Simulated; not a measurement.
**C₃H₅BO₄: a spread of methods and bases**

Aim: run C₃H₅BO₄ under a spread of inputs, and see what each costs and gives.

Program: an electronic-structure code, Gaussian basis. Level of theory: the settings change from run to run. These are calculated values, not measurements.

## (1) The relaxed structure

An earlier PBE0-D4 in a triple-zeta def2 set relaxation fixed the geometry.

SMILES `O[B-]1(O)OC=CC=[O+]1`, 13 atoms, charge 0, spin multiplicity 1.

Atoms are counted from 1 here; the program's logs count them from 0.

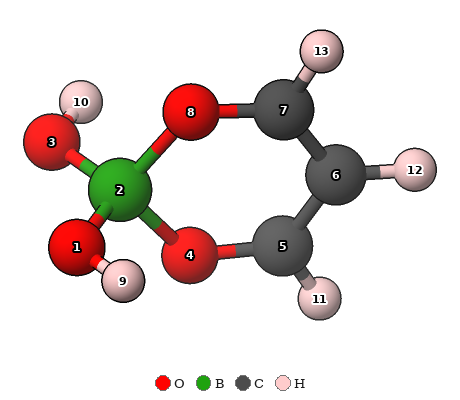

The geometry (oxygen red, boron green, carbon dark grey, hydrogen pink); atoms are numbered from 1 in the order of the file.

## (2) SVWN5/def2-SVPD

Options: coordinates scaled by 1.12, the search for lower states set to light.

Contents of in.yaml:

```yaml
crystal:
  periodic: [false, false, false]
  atoms:
    - {symbol: O, position_ang: [0.857565, 1.181671, 2.190350]}
    - {symbol: B, position_ang: [1.098863, 0.469272, 0.826929]}
    - {symbol: O, position_ang: [2.606390, 0.328602, 0.466947]}
    - {symbol: O, position_ang: [0.256731, 1.340216, -0.457955]}
    - {symbol: C, position_ang: [-0.823218, 0.824111, -1.218295]}
    - {symbol: C, position_ang: [-1.407470, -0.602653, -1.046092]}
    - {symbol: C, position_ang: [-0.746018, -1.517120, 0.018283]}
    - {symbol: O, position_ang: [0.338064, -1.124330, 0.843666]}
    - {symbol: H, position_ang: [-0.177330, 1.286788, 2.446797]}
    - {symbol: H, position_ang: [2.782595, -0.163289, -0.468339]}
    - {symbol: H, position_ang: [-1.287094, 1.588923, -2.053016]}
    - {symbol: H, position_ang: [-2.329413, -0.991066, -1.723907]}
    - {symbol: H, position_ang: [-1.147040, -2.659992, 0.191209]}
basis:
  gaussian: {orbitals: def2-SVPD}
hamiltonian: {xc: {name: SVWN5}}
scf: {lower_state_search: light}
output: {forces: true}
```

Launch:

```console
> dft run in.yaml --threads 4 --pin off --events-out ev --progress --plain --max-ram 11315MiB
```

Log (excerpt; [...] marks lines left out):

```text
Functional definition: SVWN5
  name "SVWN5"
  cite "Dirac, Proc. Camb. Phil. Soc. 26, 376 (1930) doi:10.1017/S0305004100016108"
  cite "Slater, Phys. Rev. 81, 385 (1951) doi:10.1103/PhysRev.81.385"
  cite "Vosko, Wilk & Nusair, Can. J. Phys. 58, 1200 (1980) doi:10.1139/p80-159"
[...]
1726 factors; their error is unknown
[...]
mean field -11953.92776879 eV, -439.2987428399 hartree, gradient 5.5e-5 eV, S^2 0.000000; 0 other end points of the search recorded, 0 dependent functions left out
[...]
reference -11953.92782103 eV, -439.2987447596 hartree; 30, 30 occupied and 182, 182 virtual orbitals, 1726 factors
Total energy: -11953.92782103 eV, -439.2987447596 hartree
Atom 0 at     0.857565     1.181671     2.190350 Å, force    -2.348032    -1.751304    -3.189722 eV/Å
Atom 1 at     1.098863     0.469272     0.826929 Å, force     1.153185     0.524662     0.921411 eV/Å
Atom 2 at     2.606390     0.328602     0.466947 Å, force    -3.863197    -1.041618    -1.710976 eV/Å
Atom 3 at     0.256731     1.340216    -0.457955 Å, force    -3.418455    -3.177308    -1.565922 eV/Å
Atom 4 at    -0.823218     0.824111    -1.218295 Å, force     1.572813    -1.134838     2.059199 eV/Å
Atom 5 at    -1.407470    -0.602653    -1.046092 Å, force     2.258923     0.909114     1.580299 eV/Å
Atom 6 at    -0.746018    -1.517120     0.018283 Å, force     1.455927     2.418515     0.182132 eV/Å
Atom 7 at     0.338064    -1.124330     0.843666 Å, force    -3.534028     0.318739    -3.412227 eV/Å
Atom 8 at    -0.177330     1.286788     2.446797 Å, force     3.360737    -0.509812    -1.151800 eV/Å
Atom 9 at     2.782595    -0.163289    -0.468339 Å, force    -0.929763     1.604839     3.073795 eV/Å
Atom 10 at    -1.287094     1.588923    -2.053016 Å, force     1.145581    -1.682012     1.956004 eV/Å
Atom 11 at    -2.329413    -0.991066    -1.723907 Å, force     2.142453     0.901853     1.573654 eV/Å
Atom 12 at    -1.147040    -2.659992     0.191209 Å, force     1.003856     2.619169    -0.315848 eV/Å
Dipole moment:    -1.110931    -0.483117    -0.845380 e Å
```

It took 2.1 s on 4 threads of AMD EPYC 7R43, shared host; peak memory 0.3 GiB.

Largest force 4.923 eV/Å, dipole 7.10 D.

## (3) PBEsol/def2-TZVPP

Options: charge +1, multiplicity 2, atoms shaken by 0.08 Å, density fitting with def2-universal-jkfit, D4 dispersion.

Contents of in.yaml:

```yaml
crystal:
  periodic: [false, false, false]
  atoms:
    - {symbol: O, position_ang: [0.803188, 1.066167, 1.979750]}
    - {symbol: B, position_ang: [1.060631, 0.251694, 0.726457]}
    - {symbol: O, position_ang: [2.262718, 0.399896, 0.464878]}
    - {symbol: O, position_ang: [0.190487, 1.235006, -0.380234]}
    - {symbol: C, position_ang: [-0.745782, 0.792868, -1.186021]}
    - {symbol: C, position_ang: [-1.140482, -0.553559, -0.940878]}
    - {symbol: C, position_ang: [-0.675915, -1.179088, 0.171219]}
    - {symbol: O, position_ang: [0.194999, -0.874537, 0.675164]}
    - {symbol: H, position_ang: [-0.177658, 1.188921, 2.228058]}
    - {symbol: H, position_ang: [2.568802, -0.207826, -0.409731]}
    - {symbol: H, position_ang: [-1.080768, 1.482746, -1.836709]}
    - {symbol: H, position_ang: [-2.102867, -0.855571, -1.593456]}
    - {symbol: H, position_ang: [-0.891057, -2.281404, 0.027106]}
basis:
  gaussian: {orbitals: def2-TZVPP, fitting: {mean_field: def2-universal-jkfit}}
total_charge: 1
magnetization: {spin_polarized: true, initial_magnetization: 1}
hamiltonian: {xc: {name: PBEsol}, dispersion: d4}
```

The command is unchanged.

Log:

```text
Functional definition: PBEsol
  name "PBEsol"
  cite "Perdew et al., Phys. Rev. Lett. 100, 136406 (2008) doi:10.1103/PhysRevLett.100.136406"
  cite "Perdew, Burke & Ernzerhof, Phys. Rev. Lett. 77, 3865 (1996) doi:10.1103/PhysRevLett.77.3865"
  parent pbesol
  exchange = pbesol_x
  correlation = pbesol_c
698 factors; integrals over basis functions are off by at most 9.8e-1 eV
mean field evaluation 1: about -11966.2113 eV, gradient 8.9e1 eV
mean field evaluation 2: about -11663.2653 eV, gradient 2.2e2 eV
mean field evaluation 4: about -11989.7904 eV, gradient 3.1e1 eV
mean field evaluation 8: about -11993.6857 eV, gradient 5.3e0 eV
mean field evaluation 16: about -11993.8165 eV, gradient 1.8e-1 eV
mean field evaluation 32: about -11992.8894 eV, gradient 1.0e1 eV
mean field evaluation 64: about -11993.6202 eV, gradient 3.7e-1 eV
mean field -11993.81668699 eV, -440.7646335458 hartree, gradient 5.8e-5 eV, S^2 0.755400; 6 other end points of the search recorded, 0 dependent functions left out
reference -11993.81673109 eV, -440.7646351665 hartree; 30, 29 occupied and 288, 289 virtual orbitals, 698 factors
Total energy: -11993.91384887 eV, -440.7682041790 hartree
```

Run time: 19 s. Hardware: 4 threads of AMD EPYC 7R43, shared host; peak memory 0.81 GiB.

⟨S²⟩ 0.755.

## (4) BLYP/6-31G*

Set apart from the defaults: D3(BJ) with three-body dispersion, high accuracy.

Contents of in.yaml:

```yaml
crystal:
  periodic: [false, false, false]
  atoms:
    - {symbol: O, position_ang: [0.765683, 1.055063, 1.955669]}
    - {symbol: B, position_ang: [0.981127, 0.418993, 0.738330]}
    - {symbol: O, position_ang: [2.327134, 0.293395, 0.416917]}
    - {symbol: O, position_ang: [0.229224, 1.196622, -0.408888]}
    - {symbol: C, position_ang: [-0.735016, 0.735814, -1.087763]}
    - {symbol: C, position_ang: [-1.256670, -0.538083, -0.934011]}
    - {symbol: C, position_ang: [-0.666088, -1.354571, 0.016325]}
    - {symbol: O, position_ang: [0.301843, -1.003866, 0.753273]}
    - {symbol: H, position_ang: [-0.158331, 1.148917, 2.184640]}
    - {symbol: H, position_ang: [2.484460, -0.145793, -0.418160]}
    - {symbol: H, position_ang: [-1.149191, 1.418681, -1.833050]}
    - {symbol: H, position_ang: [-2.079833, -0.884880, -1.539202]}
    - {symbol: H, position_ang: [-1.024143, -2.374993, 0.170723]}
basis:
  gaussian: {orbitals: "6-31G*"}
hamiltonian: {xc: {name: BLYP}, dispersion: d3bjatm}
accuracy: high
output: {forces: true}
```

Same command.

Log (excerpt; [...] marks lines left out):

```text
Functional definition: BLYP
  name "BLYP"
  cite "Becke, Phys. Rev. A 38, 3098 (1988) doi:10.1103/PhysRevA.38.3098"
  cite "Lee, Yang & Parr, Phys. Rev. B 37, 785 (1988) doi:10.1103/PhysRevB.37.785"
[...]
2992 factors; integrals over basis functions are off by at most 3.4e-9 eV
[...]
mean field -12056.61705020 eV, -443.0725043265 hartree, gradient 2.9e-8 eV, S^2 0.000000; 0 other end points of the search recorded, 0 dependent functions left out
[...]
reference -12056.61710376 eV, -443.0725062944 hartree; 30, 30 occupied and 100, 100 virtual orbitals, 2992 factors
Total energy: -12057.24016366 eV, -443.0954033238 hartree
Atom 0 at     0.765683     1.055063     1.955669 Å, force     0.870793     0.227763     0.383083 eV/Å
Atom 1 at     0.981127     0.418993     0.738330 Å, force    -0.099140    -0.051332    -0.091003 eV/Å
[...]
Atom 3 at     0.229224     1.196622    -0.408888 Å, force     1.140904     0.946468     0.597851 eV/Å
Atom 4 at    -0.735016     0.735814    -1.087763 Å, force    -0.937627    -0.034662    -0.871815 eV/Å
Atom 5 at    -1.256670    -0.538083    -0.934011 Å, force    -0.400367    -0.163290    -0.284059 eV/Å
Atom 6 at    -0.666088    -1.354571     0.016325 Å, force    -0.913969    -0.748256    -0.494860 eV/Å
Atom 7 at     0.301843    -1.003866     0.753273 Å, force     1.171192     0.019812     1.087265 eV/Å
Atom 8 at    -0.158331     1.148917     2.184640 Å, force    -0.883952     0.045442     0.135401 eV/Å
Atom 9 at     2.484460    -0.145793    -0.418160 Å, force     0.055516    -0.416859    -0.786943 eV/Å
Atom 10 at    -1.149191     1.418681    -1.833050 Å, force    -0.137009     0.223692    -0.243950 eV/Å
Atom 11 at    -2.079833    -0.884880    -1.539202 Å, force    -0.273678    -0.115306    -0.201297 eV/Å
Atom 12 at    -1.024143    -2.374993     0.170723 Å, force    -0.118646    -0.334120     0.050786 eV/Å
Dipole moment:    -0.908426    -0.396155    -0.693371 e Å
```

Run time: 6.5 s. Hardware: 4 threads of AMD EPYC 7R43, shared host; peak memory 0.49 GiB.

Largest force 1.598 eV/Å, dipole 5.81 D.

## (5) BLYP/def2-SVP

This run has unrestricted orbitals, coordinates scaled by 0.96, high accuracy.

Contents of in.yaml:

```yaml
crystal:
  periodic: [false, false, false]
  atoms:
    - {symbol: O, position_ang: [0.735056, 1.012861, 1.877443]}
    - {symbol: B, position_ang: [0.941882, 0.402233, 0.708796]}
    - {symbol: O, position_ang: [2.234049, 0.281659, 0.400240]}
    - {symbol: O, position_ang: [0.220055, 1.148757, -0.392533]}
    - {symbol: C, position_ang: [-0.705615, 0.706381, -1.044253]}
    - {symbol: C, position_ang: [-1.206403, -0.516559, -0.896650]}
    - {symbol: C, position_ang: [-0.639444, -1.300388, 0.015672]}
    - {symbol: O, position_ang: [0.289769, -0.963711, 0.723142]}
    - {symbol: H, position_ang: [-0.151997, 1.102961, 2.097254]}
    - {symbol: H, position_ang: [2.385081, -0.139962, -0.401433]}
    - {symbol: H, position_ang: [-1.103223, 1.361934, -1.759728]}
    - {symbol: H, position_ang: [-1.996640, -0.849485, -1.477634]}
    - {symbol: H, position_ang: [-0.983177, -2.279993, 0.163894]}
basis:
  gaussian: {orbitals: def2-SVP}
magnetization: {spin_polarized: true, initial_magnetization: 0}
hamiltonian: {xc: {name: BLYP}}
accuracy: high
```

The command is unchanged.

Log:

```text
Functional definition: BLYP
  name "BLYP"
  cite "Becke, Phys. Rev. A 38, 3098 (1988) doi:10.1103/PhysRevA.38.3098"
  cite "Lee, Yang & Parr, Phys. Rev. B 37, 785 (1988) doi:10.1103/PhysRevB.37.785"
  parameter beta = 0.0042
  parameter a = 0.04918
  parameter b = 0.132
  parameter c = 0.2533
  parameter d = 0.349
  exchange = b88_x(beta = beta)
  correlation = lyp_c(a = a, b = b, c = c, d = d)
3305 factors; integrals over basis functions are off by at most 3.4e-9 eV
mean field evaluation 1: about -12029.3792 eV, gradient 6.8e1 eV
mean field evaluation 2: about -11969.6136 eV, gradient 1.3e2 eV
mean field evaluation 4: about -12046.6791 eV, gradient 5.0e0 eV
mean field evaluation 8: about -12046.8092 eV, gradient 4.7e-1 eV
mean field evaluation 16: about -12046.8101 eV, gradient 1.4e-4 eV
mean field -12046.81007407 eV, -442.7121046010 hartree, gradient 2.6e-8 eV, S^2 0.000000; 0 other end points of the search recorded, 0 dependent functions left out
reference -12046.81013643 eV, -442.7121068928 hartree; 30, 30 occupied and 107, 107 virtual orbitals, 3305 factors
Total energy: -12046.81013643 eV, -442.7121068928 hartree
```

Run time: 9 s. Hardware: 4 threads of AMD EPYC 7R43, shared host; peak memory 0.64 GiB.

⟨S²⟩ 0.000.

## (6) SPW92/def2-mTZVPP

This run has atoms shaken by 0.08 Å, density fitting with cc-pVTZ-jkfit, high accuracy, the search for lower states set to full.

Contents of in.yaml:

```yaml
crystal:
  periodic: [false, false, false]
  atoms:
    - {symbol: O, position_ang: [0.815541, 0.927157, 1.952777]}
    - {symbol: B, position_ang: [0.995157, 0.503802, 0.811675]}
    - {symbol: O, position_ang: [2.387529, 0.539050, 0.324437]}
    - {symbol: O, position_ang: [0.208102, 0.973244, -0.332138]}
    - {symbol: C, position_ang: [-0.757742, 0.671720, -1.056517]}
    - {symbol: C, position_ang: [-1.216530, -0.582187, -0.998837]}
    - {symbol: C, position_ang: [-0.643392, -1.341288, 0.219033]}
    - {symbol: O, position_ang: [0.431066, -1.051742, 0.770406]}
    - {symbol: H, position_ang: [-0.227027, 1.173844, 2.058346]}
    - {symbol: H, position_ang: [2.414154, -0.140621, -0.509899]}
    - {symbol: H, position_ang: [-1.187363, 1.375521, -1.824204]}
    - {symbol: H, position_ang: [-2.022570, -0.878262, -1.633235]}
    - {symbol: H, position_ang: [-0.986929, -2.395905, 0.022508]}
basis:
  gaussian: {orbitals: def2-mTZVPP, fitting: {mean_field: cc-pVTZ-jkfit}}
hamiltonian: {xc: {name: SPW92}}
accuracy: high
scf: {lower_state_search: full}
output: {forces: true}
```

The command is unchanged.

Log (excerpt; [...] marks lines left out):

```text
Functional definition: SPW92
  name "SPW92"
  cite "Dirac, Proc. Camb. Phil. Soc. 26, 376 (1930) doi:10.1017/S0305004100016108"
  cite "Slater, Phys. Rev. 81, 385 (1951) doi:10.1103/PhysRev.81.385"
  cite "Perdew & Wang, Phys. Rev. B 45, 13244 (1992) doi:10.1103/PhysRevB.45.13244"
[...]
782 factors; integrals over basis functions are off by at most 2.0e-1 eV
[...]
mean field -11967.80534699 eV, -439.8087344320 hartree, gradient 3.1e-8 eV, S^2 0.000000; 0 other end points of the search recorded, 0 dependent functions left out
[...]
reference -11967.80535106 eV, -439.8087345816 hartree; 30, 30 occupied and 167, 167 virtual orbitals, 782 factors
Total energy: -11967.80535106 eV, -439.8087345816 hartree
Atom 0 at     0.815541     0.927157     1.952777 Å, force    -5.130962     4.174659     7.592654 eV/Å
[...]
Atom 3 at     0.208102     0.973244    -0.332138 Å, force     1.083611     3.841627     0.599959 eV/Å
Atom 4 at    -0.757742     0.671720    -1.056517 Å, force    -0.895661    -0.093770    -1.733225 eV/Å
Atom 5 at    -1.216530    -0.582187    -0.998837 Å, force     0.541470    -1.514715     3.977455 eV/Å
Atom 6 at    -0.643392    -1.341288     0.219033 Å, force    -1.299923    -0.583104    -6.389834 eV/Å
Atom 7 at     0.431066    -1.051742     0.770406 Å, force    -0.073656    -0.419736     1.325544 eV/Å
Atom 8 at    -0.227027     1.173844     2.058346 Å, force     3.459111    -0.711420     0.099697 eV/Å
Atom 9 at     2.414154    -0.140621    -0.509899 Å, force     0.066730     2.348427     2.736927 eV/Å
Atom 10 at    -1.187363     1.375521    -1.824204 Å, force     0.670788     0.107694     0.522654 eV/Å
Atom 11 at    -2.022570    -0.878262    -1.633235 Å, force    -0.764691    -0.793535    -0.089761 eV/Å
Atom 12 at    -0.986929    -2.395905     0.022508 Å, force     0.265634     0.055358     1.643830 eV/Å
Dipole moment:    -1.043763    -0.283048    -0.497375 e Å
```

Wall time 4.6 s (4 threads of AMD EPYC 7R43, shared host); peak memory 0.39 GiB.

Largest force 10.070 eV/Å, dipole 5.72 D.

## (7) B2PLYP/def2-TZVPD

This run has charge +1, multiplicity 2, coordinates scaled by 0.96, finite nuclei.

Contents of in.yaml:

```yaml
crystal:
  periodic: [false, false, false]
  atoms:
    - {symbol: O, position_ang: [0.735056, 1.012861, 1.877443]}
    - {symbol: B, position_ang: [0.941882, 0.402233, 0.708796]}
    - {symbol: O, position_ang: [2.234049, 0.281659, 0.400240]}
    - {symbol: O, position_ang: [0.220055, 1.148757, -0.392533]}
    - {symbol: C, position_ang: [-0.705615, 0.706381, -1.044253]}
    - {symbol: C, position_ang: [-1.206403, -0.516559, -0.896650]}
    - {symbol: C, position_ang: [-0.639444, -1.300388, 0.015672]}
    - {symbol: O, position_ang: [0.289769, -0.963711, 0.723142]}
    - {symbol: H, position_ang: [-0.151997, 1.102961, 2.097254]}
    - {symbol: H, position_ang: [2.385081, -0.139962, -0.401433]}
    - {symbol: H, position_ang: [-1.103223, 1.361934, -1.759728]}
    - {symbol: H, position_ang: [-1.996640, -0.849485, -1.477634]}
    - {symbol: H, position_ang: [-0.983177, -2.279993, 0.163894]}
basis:
  gaussian: {orbitals: def2-TZVPD, nuclear_model: gaussian}
total_charge: 1
magnetization: {spin_polarized: true, initial_magnetization: 1}
hamiltonian: {xc: {name: B2PLYP}}
output: {forces: true}
```

The command is unchanged.

Log (excerpt; [...] marks lines left out):

```text
Functional definition: B2PLYP
  name "B2PLYP"
  cite "Grimme, J. Chem. Phys. 124, 034108 (2006) doi:10.1063/1.2148954"
  cite "Becke, Phys. Rev. A 38, 3098 (1988) doi:10.1103/PhysRevA.38.3098"
  cite "Lee, Yang & Parr, Phys. Rev. B 37, 785 (1988) doi:10.1103/PhysRevB.37.785"
[...]
2311 factors; integrals over basis functions are off by at most 1.1e-3 eV
[...]
mean field -12032.85878533 eV, -442.1994041964 hartree, gradient 4.8e-6 eV, S^2 0.802668; 4 other end points of the search recorded, 0 dependent functions left out
8 core orbitals not correlated: weight in the atoms' cores, before any rotation towards them, 1.000 or more for the frozen orbitals, at most 0.000 for the correlated occupied ones
reference -12032.85896864 eV, -442.1994109329 hartree; 22, 21 occupied and 323, 324 virtual orbitals, 2311 factors
second order -47.41866974 eV of doubles, -0.00000000 eV of singles
[...]
Atom 3 at     0.220055     1.148757    -0.392533 Å, force     1.479306     1.453274     0.693745 eV/Å
Atom 4 at    -0.705615     0.706381    -1.044253 Å, force    -0.390545     3.478925    -2.161525 eV/Å
Atom 5 at    -1.206403    -0.516559    -0.896650 Å, force    -2.065629    -0.844346    -1.469486 eV/Å
Atom 6 at    -0.639444    -1.300388     0.015672 Å, force    -0.152176    -3.760276     1.662735 eV/Å
Atom 7 at     0.289769    -0.963711     0.723142 Å, force     1.532453    -0.168731     1.550296 eV/Å
Atom 8 at    -0.151997     1.102961     2.097254 Å, force    -2.484581     0.598208     1.270184 eV/Å
Atom 9 at     2.385081    -0.139962    -0.401433 Å, force     1.153182    -1.197056    -2.321144 eV/Å
Atom 10 at    -1.103223     1.361934    -1.759728 Å, force    -0.672395     0.983112    -1.148079 eV/Å
Atom 11 at    -1.996640    -0.849485    -1.477634 Å, force    -1.417110    -0.587448    -1.023821 eV/Å
Atom 12 at    -0.983177    -2.279993     0.163894 Å, force    -0.589621    -1.534825     0.182256 eV/Å
Dipole moment:    -1.472917    -0.638822    -1.117575 e Å
```

Wall time 2.7 min (4 threads of AMD EPYC 7R43, shared host); peak memory 2.5 GiB.

Largest force 4.114 eV/Å, ⟨S²⟩ 0.803.

## (8) BHLYP/6-31G

Options: coordinates scaled by 1.05, D3(BJ) dispersion.

Contents of in.yaml:

```yaml
crystal:
  periodic: [false, false, false]
  atoms:
    - {symbol: O, position_ang: [0.803967, 1.107816, 2.053453]}
    - {symbol: B, position_ang: [1.030184, 0.439943, 0.775246]}
    - {symbol: O, position_ang: [2.443491, 0.308065, 0.437762]}
    - {symbol: O, position_ang: [0.240686, 1.256453, -0.429333]}
    - {symbol: C, position_ang: [-0.771767, 0.772604, -1.142151]}
    - {symbol: C, position_ang: [-1.319503, -0.564987, -0.980711]}
    - {symbol: C, position_ang: [-0.699392, -1.422300, 0.017141]}
    - {symbol: O, position_ang: [0.316935, -1.054059, 0.790937]}
    - {symbol: H, position_ang: [-0.166247, 1.206363, 2.293872]}
    - {symbol: H, position_ang: [2.608683, -0.153083, -0.439068]}
    - {symbol: H, position_ang: [-1.206650, 1.489616, -1.924702]}
    - {symbol: H, position_ang: [-2.183825, -0.929124, -1.616162]}
    - {symbol: H, position_ang: [-1.075350, -2.493743, 0.179259]}
basis:
  gaussian: {orbitals: 6-31G}
hamiltonian: {xc: {name: BHLYP}, dispersion: d3bj}
output: {forces: true}
```

Same command.

Log (excerpt; [...] marks lines left out):

```text
Functional definition: BHLYP
  name "BHLYP"
  cite "Becke, J. Chem. Phys. 98, 1372 (1993) doi:10.1063/1.464304"
  cite "Becke, Phys. Rev. A 38, 3098 (1988) doi:10.1103/PhysRevA.38.3098"
  cite "Lee, Yang & Parr, Phys. Rev. B 37, 785 (1988) doi:10.1103/PhysRevB.37.785"
[...]
967 factors; integrals over basis functions are off by at most 2.2e-4 eV
[...]
mean field -12048.20052740 eV, -442.7632028182 hartree, gradient 3.9e-5 eV, S^2 0.000000; 0 other end points of the search recorded, 0 dependent functions left out
[...]
reference -12048.20067279 eV, -442.7632081611 hartree; 30, 30 occupied and 52, 52 virtual orbitals, 967 factors
Total energy: -12048.57248711 eV, -442.7768720855 hartree
Atom 0 at     0.803967     1.107816     2.053453 Å, force    -1.748508    -0.917313    -1.641077 eV/Å
Atom 1 at     1.030184     0.439943     0.775246 Å, force     1.444970     0.641863     1.125092 eV/Å
[...]
Atom 3 at     0.240686     1.256453    -0.429333 Å, force    -1.447241    -1.710883    -0.482877 eV/Å
Atom 4 at    -0.771767     0.772604    -1.142151 Å, force    -0.293373    -0.680598     0.055374 eV/Å
Atom 5 at    -1.319503    -0.564987    -0.980711 Å, force     1.096606     0.431652     0.748872 eV/Å
Atom 6 at    -0.699392    -1.422300     0.017141 Å, force    -0.329532     0.413521    -0.522154 eV/Å
Atom 7 at     0.316935    -1.054059     0.790937 Å, force    -1.519240     0.488812    -1.645669 eV/Å
Atom 8 at    -0.166247     1.206363     2.293872 Å, force     1.896108    -0.136892    -0.364792 eV/Å
Atom 9 at     2.608683    -0.153083    -0.439068 Å, force    -0.207457     0.899668     1.703826 eV/Å
Atom 10 at    -1.206650     1.489616    -1.924702 Å, force     0.843827    -1.313713     1.482145 eV/Å
Atom 11 at    -2.183825    -0.929124    -1.616162 Å, force     1.581651     0.667328     1.164617 eV/Å
Atom 12 at    -1.075350    -2.493743     0.179259 Å, force     0.734508     2.005433    -0.271022 eV/Å
Dipole moment:    -1.348824    -0.588116    -1.029324 e Å
```

It took 1.4 s on 4 threads of AMD EPYC 7R43, shared host.

Largest force 2.581 eV/Å, dipole 8.63 D.

(Part 1 of 2 ends here.)
